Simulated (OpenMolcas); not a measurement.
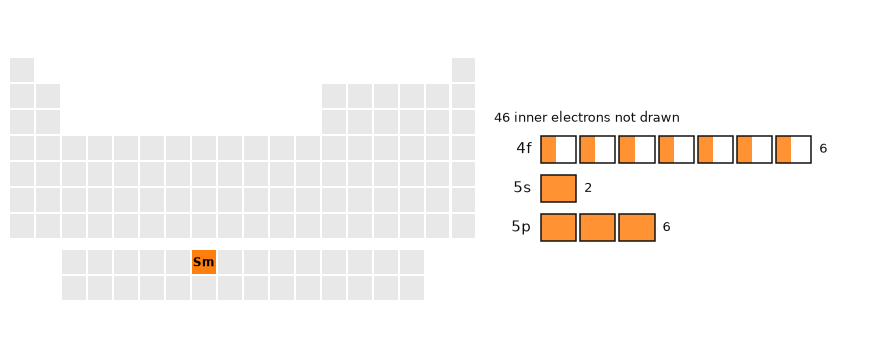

Figure 1. Left, the place of samarium in the periodic table; right, the outer shells of the leading configuration of the lowest level: a box for each of the 2l + 1 orbitals, shaded by the share of the shell that is filled, with the electron count at the right.

# Multiconfigurational calculation: Sm²⁺ (part 1 of 2)

Sm²⁺, among 6 point charges of −0.25 e at 2.21 Å, tetragonal octahedron (D4h), axial distortion 0.88, whose field is part of the energies. Computed at this level: state-averaged CASSCF, active space 6 electrons in the shell 4f, basis ANO-RCC-VTZP, DKH2 scalar Hamiltonian, spin-orbit coupling by RASSI with atomic mean-field integrals (OpenMolcas).

**Results in brief**

```
                                 quantity                                                                 value
                                  outcome                                                             converged
      energy of the lowest spin-free term                                                  −10418.63369 hartree
    energy of the lowest spin-orbit level                                                  −10418.64644 hartree
largest spread among components of a term                                                              0.2 cm⁻¹
                                 hardware  1 thread of Arm Neoverse V1, 24 GiB of memory available, shared host
                                wall time                                                                  98 s
```

**Remarks**

Without dynamic correlation the splittings between terms come out too large, often by 20 to 50 %. To bear in mind: high states of lower spin left out of the spin-orbit mixing; point charges have no covalency; spin-free states above about 44,000 cm⁻¹ are left out of the spin-orbit step.

**Input**
```
&GATEWAY
Coord
1

Sm 0.0 0.0 0.0
Basis=ANO-RCC-VTZP
Group=XYZ
NoMove
AngMom=0.0 0.0 0.0
AMFI
XField
3 Angstrom 0
2.210000 0.000000 0.000000 -0.250000
0.000000 2.210000 0.000000 -0.250000
0.000000 0.000000 1.944800 -0.250000
&SEWARD
&RASSCF
FileOrb=start.orb
Symmetry=1
Spin=7
nActEl=6 0 0
Inactive=15 12
Ras2=0 7
CIRoot=7 7 1
SDav=7
CIMx=300
Iter=120 100
PrWF=0.3
OrbListing=Nothing
MaxOrb=0
>>> COPY $Project.JobIph JOB001
&RASSCF
FileOrb=start.orb
Symmetry=1
Spin=5
nActEl=6 0 0
Inactive=15 12
Ras2=0 7
CIRoot=140 140 1
SDav=140
CIMx=300
Iter=120 100
PrWF=0.3
OrbListing=Nothing
MaxOrb=0
CIOnly
>>> COPY $Project.JobIph JOB002
&RASSCF
FileOrb=start.orb
Symmetry=1
Spin=3
nActEl=6 0 0
Inactive=15 12
Ras2=0 7
CIRoot=162 162 1
SDav=588
CIMx=300
Iter=120 100
PrWF=0.3
OrbListing=Nothing
MaxOrb=0
CIOnly
>>> COPY $Project.JobIph JOB003
&RASSCF
FileOrb=start.orb
Symmetry=1
Spin=1
nActEl=6 0 0
Inactive=15 12
Ras2=0 7
CIRoot=162 162 1
SDav=490
CIMx=300
Iter=120 100
PrWF=0.3
OrbListing=Nothing
MaxOrb=0
CIOnly
>>> COPY $Project.JobIph JOB004
&RASSI
NrOfJobIphs=3 7 86 76
1 2 3 4 5 6 7
1 2 3 4 5 6 7 8 9 10 11 12 13 14 15 16 17 18 19 20 21 22 23 24 25 26 27
28 29 30 31 32 33 34 35 36 37 38 39 40 41 42 43 44 45 46 47 48 49 50 51
52 53 54 55 56 57 58 59 60 61 62 63 64 65 66 67 68 69 70 71 72 73 74 75
76 77 78 79 80 81 82 83 84 85 86
1 2 3 4 5 6 7 8 9 10 11 12 13 14 15 16 17 18 19 20 21 22 23 24 25 26 27
28 29 30 31 32 33 34 35 36 37 38 39 40 41 42 43 44 45 46 47 48 49 50 51
52 53 54 55 56 57 58 59 60 61 62 63 64 65 66 67 68 69 70 71 72 73 74 75
76
IphNames
JOB001
JOB002
JOB003
EJob
SpinOrbit
DIPRint=1.0
SOCoupling=1000.0
Subsets=2
Property=9
'ANGMOM' 1 'ANGMOM' 2 'ANGMOM' 3 'MLTPL  1' 1 'MLTPL  1' 2 'MLTPL  1' 3
'AMFI' 1 'AMFI' 2 'AMFI' 3
SOProperty=3
'ANGMOM' 1 'ANGMOM' 2 'ANGMOM' 3
```

The file start.orb holds starting orbitals from an earlier step. A driver script formed the levels outside the program, from RASSI's spin-orbit matrix and the active-space energies, averaged over the components of each term or state.

Launched with:
```bash
OMP_NUM_THREADS=1 MOLCAS_MEM=2252 MOLCAS_PROJECT=a pymolcas a.inp > a.log  # once for each step of the input, in one work folder
```

**Output (extracts)**
```
--- SEWARD ---
Basis set label: SM.ANO-RCC...8S7P5D3F2G1H.

      Electronic valence basis set:
      ------------------
      Associated Effective Charge  62.000000 au
      Associated Actual Charge     62.000000 au
      Nuclear Model: Point charge

      Shell  nPrim  nBasis  Cartesian Spherical Contaminant
         s      25       8        X
         p      22       7        X
         d      15       5                 X
         f      11       3                 X
         g       4       2                 X
         h       2       1                 X
                  Relativistic Douglas-Kroll-Hess integrals:
                    - DKH order of Hamiltonian: 2
                    - DKH order of Properties : 0
                  Atomic mean-field integrals
--- RASSCF ---
Wave function specifications:
      -----------------------------

      Number of closed shell electrons          54
      Number of electrons in active shells       6
      Max number of holes in RAS1 space          0
      Max nr of electrons in RAS3 space          0
      Number of inactive orbitals               27
      Number of active orbitals                  7
      Number of secondary orbitals              70
      Spin quantum number                      3.0
      State symmetry                             1
Orbital specifications:
      -----------------------

      Symmetry species                           1   2
                                                ag  au
      Frozen orbitals                            0   0
      Inactive orbitals                         15  12
      Active orbitals                            0   7
      RAS1 orbitals                              0   0
      RAS2 orbitals                              0   7
      RAS3 orbitals                              0   0
      Secondary orbitals                        36  34
      Deleted orbitals                           0   0
      Number of basis functions                 51  53
      Number of CSFs                             7
      Number of root(s) required                 7
      Iter CI   SX   CI       RASSCF       Energy    max ROT     max BLB   max BLB  Level Ln srch  Step   QN
          iter iter root      energy       change     param      element    value   shift minimum  type update
 Nr of preliminary CI iterations:   1
      Total energies have been shifted. Add               -10000.00 au
        1   1   13    0  -418.62417683    0.00E+00  -3.11E-02   15  18 1 -6.72E-02*  0.51   0.00    SX    NO
        2   1   13    0  -418.62850972   -4.33E-03* -1.90E-02   10  24 1 -4.13E-02*  0.40   0.00    SX    NO
        3   1   13    0  -418.62996091   -1.45E-03* -1.61E-02   12  26 1  3.24E-02*  0.49   0.00    SX    NO
        4   1   13    0  -418.63096745   -1.01E-03* -1.21E-02   10  24 1 -2.55E-02*  0.42   0.00    SX    NO
        5   1   13    0  -418.63147553   -5.08E-04*  5.23E-03   13  27 1  2.00E-02*  0.48   0.55    LS   YES
        6   1   10    0  -418.63237829   -9.03E-04*  3.25E-04   10  23 2  7.27E-04*  0.45   1.03    QN   YES
        7   1    9    0  -418.63238049   -2.20E-06*  1.61E-04   12  22 2  3.98E-04*  0.45   1.26    QN   YES
        8   1    7    0  -418.63238073   -2.41E-07*  3.18E-05   12  22 2  8.25E-05   0.45   1.15    QN   YES
        9   1    5    0  -418.63238074   -8.44E-09   2.57E-06   12  22 2  6.39E-06   0.45   1.07    QN   YES
      Convergence after  9 iterations
       10   1    5    0  -418.63238074   -1.20E-10   2.57E-06   15  16 1 -1.42E-06   0.45   1.07    QN   YES
      Natural orbitals and occupation numbers for root  1
      sym 2:   1.000000   1.000000   1.000000   0.000000   1.000000   1.000000   1.000000
      Natural orbitals and occupation numbers for root  2
      sym 2:   1.000000   1.000000  -0.000000   1.000000   1.000000   1.000000   1.000000
      Natural orbitals and occupation numbers for root  3
      sym 2:   1.000000   1.000000   0.000000   1.000000   1.000000   1.000000   1.000000
::    RASSCF root number  1 Total energy: -10418.63369010
::    RASSCF root number  2 Total energy: -10418.63293381
::    RASSCF root number  3 Total energy: -10418.63293381
::    RASSCF root number  4 Total energy: -10418.63204309
::    RASSCF root number  5 Total energy: -10418.63174947
::    RASSCF root number  6 Total energy: -10418.63174947
::    RASSCF root number  7 Total energy: -10418.63156546
--- RASSCF ---
Wave function specifications:
      -----------------------------

      Number of closed shell electrons          54
      Number of electrons in active shells       6
      Max number of holes in RAS1 space          0
      Max nr of electrons in RAS3 space          0
      Number of inactive orbitals               27
      Number of active orbitals                  7
      Number of secondary orbitals              70
      Spin quantum number                      2.0
      State symmetry                             1
Orbital specifications:
      -----------------------

      Symmetry species                           1   2
                                                ag  au
      Frozen orbitals                            0   0
      Inactive orbitals                         15  12
      Active orbitals                            0   7
      RAS1 orbitals                              0   0
      RAS2 orbitals                              0   7
      RAS3 orbitals                              0   0
      Secondary orbitals                        36  34
      Deleted orbitals                           0   0
      Number of basis functions                 51  53
      Number of CSFs                           140
      Number of root(s) required               140
      Iter CI   SX   CI       RASSCF       Energy    max ROT     max BLB   max BLB  Level Ln srch  Step   QN
          iter iter root      energy       change     param      element    value   shift minimum  type update
 Nr of preliminary CI iterations:   1
        1   1    0    0-10418.43252678    0.00E+00   0.00E+00   14  30 2 -1.83E-02*  0.00   0.00    SX    NO
      Natural orbitals and occupation numbers for root  1
      sym 2:   0.910775   0.907069   0.924562   0.767354   0.888702   0.775788   0.825748
      Natural orbitals and occupation numbers for root  2
      sym 2:   0.924562   0.910775   0.775788   0.767354   0.825748   0.888702   0.907069
      Natural orbitals and occupation numbers for root  3
      sym 2:   0.952907   0.825361   0.828065   0.790324   0.822371   0.828065   0.952907
::    RASSCF root number  1 Total energy: -10418.53410277
::    RASSCF root number  2 Total energy: -10418.53410277
::    RASSCF root number  3 Total energy: -10418.53390839
::    RASSCF root number  4 Total energy: -10418.53383532
::    RASSCF root number  5 Total energy: -10418.53363999
::    RASSCF root number  6 Total energy: -10418.52010738
::    RASSCF root number  7 Total energy: -10418.52010738
::    RASSCF root number  8 Total energy: -10418.52008246
::    RASSCF root number  9 Total energy: -10418.52005637
::    RASSCF root number 10 Total energy: -10418.51996709
::    RASSCF root number 11 Total energy: -10418.51985253
::    RASSCF root number 12 Total energy: -10418.51975697
::    RASSCF root number 13 Total energy: -10418.51975697
::    RASSCF root number 14 Total energy: -10418.51947930
::    RASSCF root number 15 Total energy: -10418.51947930
::    RASSCF root number 16 Total energy: -10418.51936687
::    RASSCF root number 17 Total energy: -10418.51884732
::    RASSCF root number 18 Total energy: -10418.51884222
::    RASSCF root number 19 Total energy: -10418.51883204
::    RASSCF root number 20 Total energy: -10418.51874106
::    RASSCF root number 21 Total energy: -10418.51874106
::    RASSCF root number 22 Total energy: -10418.51867237
::    RASSCF root number 23 Total energy: -10418.51484084
::    RASSCF root number 24 Total energy: -10418.51474180
::    RASSCF root number 25 Total energy: -10418.51474180
::    RASSCF root number 26 Total energy: -10418.51453211
::    RASSCF root number 27 Total energy: -10418.51417584
::    RASSCF root number 28 Total energy: -10418.51416847
::    RASSCF root number 29 Total energy: -10418.51415921
::    RASSCF root number 30 Total energy: -10418.51387382
--- RASSCF ---
Wave function specifications:
      -----------------------------

      Number of closed shell electrons          54
      Number of electrons in active shells       6
      Max number of holes in RAS1 space          0
      Max nr of electrons in RAS3 space          0
      Number of inactive orbitals               27
      Number of active orbitals                  7
      Number of secondary orbitals              70
      Spin quantum number                      1.0
      State symmetry                             1
Orbital specifications:
      -----------------------

      Symmetry species                           1   2
                                                ag  au
      Frozen orbitals                            0   0
      Inactive orbitals                         15  12
      Active orbitals                            0   7
      RAS1 orbitals                              0   0
      RAS2 orbitals                              0   7
      RAS3 orbitals                              0   0
      Secondary orbitals                        36  34
      Deleted orbitals                           0   0
      Number of basis functions                 51  53
      Number of CSFs                           588
      Number of root(s) required               162
      Iter CI   SX   CI       RASSCF       Energy    max ROT     max BLB   max BLB  Level Ln srch  Step   QN
          iter iter root      energy       change     param      element    value   shift minimum  type update
 Nr of preliminary CI iterations:   1
        1   1    0    0-10418.42626495    0.00E+00   0.00E+00   14  30 2 -1.99E-02*  0.00   0.00    SX    NO
      Natural orbitals and occupation numbers for root  1
      sym 2:   0.852876   0.852459   0.877183   0.827690   0.871899   0.865787   0.852106
      Natural orbitals and occupation numbers for root  2
      sym 2:   0.852106   0.852459   0.871899   0.827690   0.865787   0.877183   0.852876
      Natural orbitals and occupation numbers for root  3
      sym 2:   0.854616   0.851621   0.875746   0.821335   0.854616   0.866320   0.875746
::    RASSCF root number  1 Total energy: -10418.45063463
::    RASSCF root number  2 Total energy: -10418.45063463
::    RASSCF root number  3 Total energy: -10418.45061818
::    RASSCF root number  4 Total energy: -10418.44606466
::    RASSCF root number  5 Total energy: -10418.44606466
::    RASSCF root number  6 Total energy: -10418.44597130
::    RASSCF root number  7 Total energy: -10418.44597130
::    RASSCF root number  8 Total energy: -10418.44577179
::    RASSCF root number  9 Total energy: -10418.44577179
::    RASSCF root number 10 Total energy: -10418.44552519
::    RASSCF root number 11 Total energy: -10418.44552442
::    RASSCF root number 12 Total energy: -10418.44531993
::    RASSCF root number 13 Total energy: -10418.44531993
::    RASSCF root number 14 Total energy: -10418.44531477
::    RASSCF root number 15 Total energy: -10418.44529024
::    RASSCF root number 16 Total energy: -10418.44529024
::    RASSCF root number 17 Total energy: -10418.44528232
::    RASSCF root number 18 Total energy: -10418.44524131
::    RASSCF root number 19 Total energy: -10418.44512001
::    RASSCF root number 20 Total energy: -10418.44512001
::    RASSCF root number 21 Total energy: -10418.44509172
::    RASSCF root number 22 Total energy: -10418.44508871
::    RASSCF root number 23 Total energy: -10418.44508094
::    RASSCF root number 24 Total energy: -10418.44507349
::    RASSCF root number 25 Total energy: -10418.44505451
::    RASSCF root number 26 Total energy: -10418.44505451
::    RASSCF root number 27 Total energy: -10418.44189774
::    RASSCF root number 28 Total energy: -10418.44189774
::    RASSCF root number 29 Total energy: -10418.44188261
::    RASSCF root number 30 Total energy: -10418.44186833
--- RASSCF ---
Wave function specifications:
      -----------------------------

      Number of closed shell electrons          54
      Number of electrons in active shells       6
      Max number of holes in RAS1 space          0
      Max nr of electrons in RAS3 space          0
      Number of inactive orbitals               27
      Number of active orbitals                  7
      Number of secondary orbitals              70
      Spin quantum number                      0.0
      State symmetry                             1
Orbital specifications:
      -----------------------

      Symmetry species                           1   2
                                                ag  au
      Frozen orbitals                            0   0
      Inactive orbitals                         15  12
      Active orbitals                            0   7
      RAS1 orbitals                              0   0
      RAS2 orbitals                              0   7
      RAS3 orbitals                              0   0
      Secondary orbitals                        36  34
      Deleted orbitals                           0   0
      Number of basis functions                 51  53
      Number of CSFs                           490
      Number of root(s) required               162
      Iter CI   SX   CI       RASSCF       Energy    max ROT     max BLB   max BLB  Level Ln srch  Step   QN
          iter iter root      energy       change     param      element    value   shift minimum  type update
 Nr of preliminary CI iterations:   1
        1   1    0    0-10418.37919896    0.00E+00   0.00E+00   14  30 2 -2.42E-02*  0.00   0.00    SX    NO
      Natural orbitals and occupation numbers for root  1
      sym 2:   0.853656   0.849897   0.874150   0.829919   0.864573   0.874150   0.853656
      Natural orbitals and occupation numbers for root  2
      sym 2:   0.982087   0.987049   1.017849   0.000221   0.982087   1.012858   1.017849
      Natural orbitals and occupation numbers for root  3
      sym 2:   0.982088   0.987049   1.017848   0.000221   0.982088   1.012857   1.017848
::    RASSCF root number  1 Total energy: -10418.41295852
::    RASSCF root number  2 Total energy: -10418.41016327
::    RASSCF root number  3 Total energy: -10418.41016327
::    RASSCF root number  4 Total energy: -10418.40925615
::    RASSCF root number  5 Total energy: -10418.40925615
::    RASSCF root number  6 Total energy: -10418.40892425
::    RASSCF root number  7 Total energy: -10418.40891922
::    RASSCF root number  8 Total energy: -10418.40891922
::    RASSCF root number  9 Total energy: -10418.40891473
::    RASSCF root number 10 Total energy: -10418.40881055
::    RASSCF root number 11 Total energy: -10418.40880726
::    RASSCF root number 12 Total energy: -10418.40866911
::    RASSCF root number 13 Total energy: -10418.40866486
::    RASSCF root number 14 Total energy: -10418.40866486
::    RASSCF root number 15 Total energy: -10418.40865666
::    RASSCF root number 16 Total energy: -10418.40860461
::    RASSCF root number 17 Total energy: -10418.40860461
::    RASSCF root number 18 Total energy: -10418.40855797
::    RASSCF root number 19 Total energy: -10418.40855189
::    RASSCF root number 20 Total energy: -10418.40855110
::    RASSCF root number 21 Total energy: -10418.40855110
::    RASSCF root number 22 Total energy: -10418.40854187
::    RASSCF root number 23 Total energy: -10418.40831869
::    RASSCF root number 24 Total energy: -10418.40831794
::    RASSCF root number 25 Total energy: -10418.40831794
::    RASSCF root number 26 Total energy: -10418.40831741
::    RASSCF root number 27 Total energy: -10418.40398148
::    RASSCF root number 28 Total energy: -10418.40398123
::    RASSCF root number 29 Total energy: -10418.40385591
::    RASSCF root number 30 Total energy: -10418.40385591
```

(Continued in part 2.)
